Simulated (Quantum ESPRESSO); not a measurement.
## A series of single points on FeP$_{2}$

System: FeP$_{2}$ (Pnnm, 6 atoms in the cell).
Method: Kohn-Sham DFT of a periodic cell, PBEsol, GBRV 1.5 PBEsol, spin-polarised (Quantum ESPRESSO 7.5).

The 7 runs differ only in the geometry, by an even scaling of the cell at fixed fractional positions. The structure derives from a Materials Project entry.

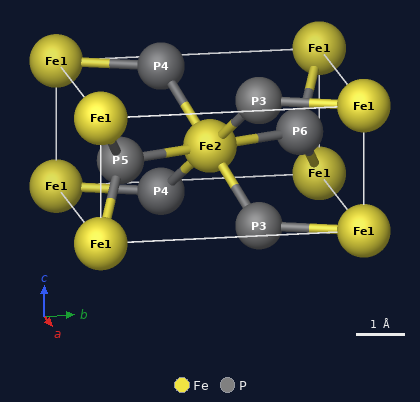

Figure 1. The structure of run 4 (ball-and-stick view of the cell of the calculation, seen slightly off an axis; atoms are numbered from 1 in the order of the input). An atom can appear more than once, as a periodic image.

## Input of run 4
```
&CONTROL
  calculation = 'scf'
  prefix = 'pwscf'
  outdir = './tmp'
  pseudo_dir = './pseudo'
  tstress = .true.
  disk_io = 'nowf'
/
&SYSTEM
  ibrav = 0
  nat = 6
  ntyp = 2
  ecutwfc = 56
  ecutrho = 448
  nbnd = 39
  occupations = 'smearing'
  smearing = 'fd'
  degauss = 0.00367493
  nspin = 2
  starting_magnetization(1) = 0.1875
  starting_magnetization(2) = 0
/
&ELECTRONS
  conv_thr = 1.2d-09
  electron_maxstep = 120
  mixing_beta = 0.3
/
ATOMIC_SPECIES
Fe    55.8450 fe_pbesol_v1.5.uspp.F.UPF
P     30.9738 p_pbesol_v1.5.uspp.F.UPF
CELL_PARAMETERS angstrom
   4.9182237300    0.0000000000    0.0000000000
   0.0000000000    5.6270302300    0.0000000000
   0.0000000000    0.0000000000    2.7153652800
ATOMIC_POSITIONS crystal
Fe     0.0000000000    0.0000000000    0.0000000000
Fe     0.5000000000    0.5000000000    0.5000000000
P      0.8290004600    0.6305996500    0.0000000000
P      0.1709995400    0.3694003500    0.0000000000
P      0.6709995400    0.1305996500    0.5000000000
P      0.3290004600    0.8694003500    0.5000000000
K_POINTS automatic
3 3 6 0 0 0
```

Command:
```bash
OMP_NUM_THREADS=1 mpirun -n 2 pw.x -nk 2 -in pw.in > pw.out
```

Run 3 differs from it as follows:
```diff
-   4.9182237300    0.0000000000    0.0000000000
-   0.0000000000    5.6270302300    0.0000000000
-   0.0000000000    0.0000000000    2.7153652800
+   4.8852145225    0.0000000000    0.0000000000
+   0.0000000000    5.5892637885    0.0000000000
+   0.0000000000    0.0000000000    2.6971408028
```

## Results, with one run withheld

| run | volume per atom (Å³) | free energy per atom, from the lowest run given (meV) | pressure (GPa) | gap on the mesh (eV) |
| --- | --- | --- | --- | --- |
| 1 | 11.773 | 14.34 | 10.19 | 0.49 |
| 2 | 12.024 | 2.39 | 5.18 | 0.47 |
| 3 | 12.274 | ? | ? | ? |
| 4 | 12.525 | 0.00 | −3.34 | 0.44 |
| 5 | 12.775 | 8.07 | −6.93 | 0.42 |
| 6 | 13.026 | 21.46 | −10.15 | 0.41 |
| 7 | 13.276 | 39.59 | −13.00 | 0.39 |

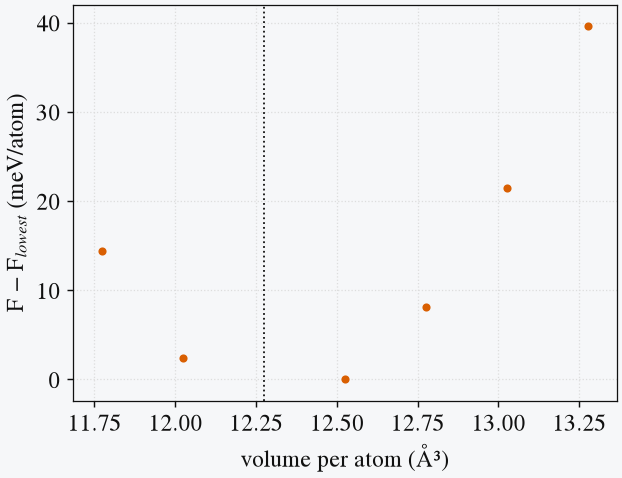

Figure 2. Free energy per atom of the runs given; the dotted line marks run 3.

Fit the runs given and predict run 3.

A cubic polynomial in V^(−2/3) (the Birch–Murnaghan form), fitted to the 6 runs given, misses them by at most 0.01 meV per atom. With x = V^(−2/3) − 0.18519 Å⁻², it reads F = 0.51077 − 2332.7 x + 4.9939e+05 x² + 5.8098e+05 x³ (meV per atom). At run 3 it gives −2.12 meV per atom, and the run itself gives −2.13. The slope of the fit gives a pressure −dF/dV of 0.69 GPa there, and the run prints 0.69 GPa. The fit has its minimum at 12.315 Å³ per atom, where V d²F/dV² gives 205 GPa. Cell shape and fractional positions are held, so this is the stiffness under even scaling; the relaxed bulk modulus wasn't computed. The gap on the mesh goes, without turning, from 0.49 eV in run 1 to 0.39 eV in run 7; run 3 has 0.45 eV. These are gaps of this functional on this mesh, which can miss the band edges; they aren't the measured gap.

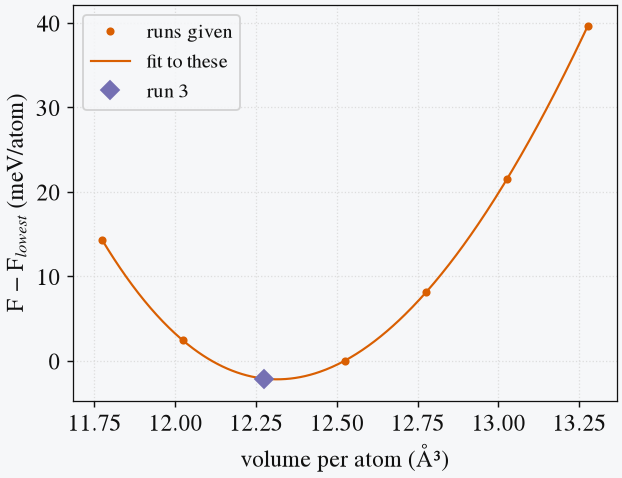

Figure 3. The fit and the withheld run.

## Some lines of the output (run 3)
```
[...]
     total energy              =    -562.60797788 Ry
     total energy              =    -562.61064632 Ry
     total energy              =    -562.61092492 Ry
     total energy              =    -562.61099246 Ry
     total energy              =    -562.61099606 Ry
     total energy              =    -562.61099788 Ry
     total energy              =    -562.61099805 Ry
     total energy              =    -562.61099812 Ry
     total energy              =    -562.61099814 Ry
     the Fermi energy is    13.8801 ev
!    total energy              =    -562.61099816 Ry
     The total energy is F=E-TS. E is the sum of the following terms:
     Computing stress (Cartesian axis) and pressure
          total   stress  (Ry/bohr**3)                   (kbar)     P=        6.90
```

Notes: Points of doubt noted for this run: coarse mesh.

Timing: 7 timed runs behind this (PBEsol single point; inputs of 6 atoms) took 78 s to 1.8 min of wall time each (median 97 s), on 2 MPI ranks of Arm Neoverse V1. The hosts were shared, so the times are rough.
